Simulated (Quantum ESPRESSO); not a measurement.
# Infrared spectrum of BN from first principles

BN in the hexagonal space group P6₃mc; a = 2.524 Å and c = 4.176 Å. The modes were computed with LDA in Quantum ESPRESSO (a plane-wave cutoff of 1252 eV and 12 × 12 × 8 k-points), at the computed lattice constants. Each line is drawn with a width of 8 cm⁻¹, chosen for the plot; the lines are those of transverse modes, and the longitudinal ones of polar modes lie higher.

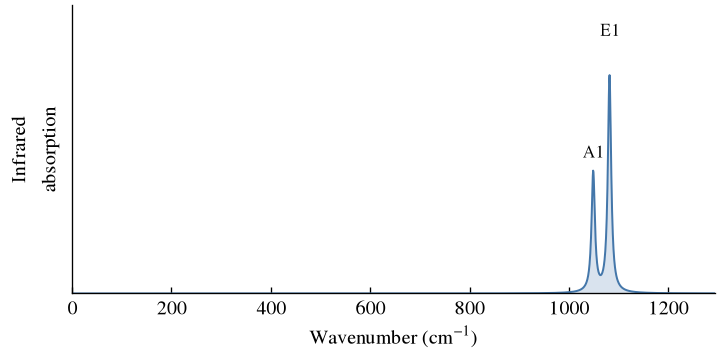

The primitive cell has four atoms, so there are 9 optical modes at the zone centre; they fall on six frequencies. In the infrared spectrum the E1 mode at 1081.6 cm⁻¹ is the strongest.

| frequency (cm⁻¹) | modes | infrared (strongest = 100) |
| --- | --- | --- |
| 477.5 | 2 | 0 |
| 984.0 | 2 | 0 |
| 986.0 | 1 | 0 |
| 1048.8 | 1 | 55 |
| 1081.6 | 2 | 100 |
| 1137.4 | 1 | 0 |

Wall times in the study that this comes from, which may hold more runs than are used here (LDA, BN, 4 atoms, k-mesh 12×12×8, cutoff 92 Ry), on shared hosts:

| program | run | hardware | wall time |
| --- | --- | --- | --- |
| Quantum ESPRESSO's pw.x | SCF | 8 MPI ranks of Arm Neoverse V1 | 7.5 s |
| Quantum ESPRESSO's ph.x | phonons by linear response | 8 MPI ranks of Arm Neoverse V1 | 2.4 min |
| Quantum ESPRESSO's dynmat.x | zone-centre modes, IR and Raman | 1 thread of Arm Neoverse V1 | 0.47 s |

Each time is that of one step. Some steps read the files of earlier runs, which need not all be listed here.

[This study's Quantum ESPRESSO runs used version 7.5.]
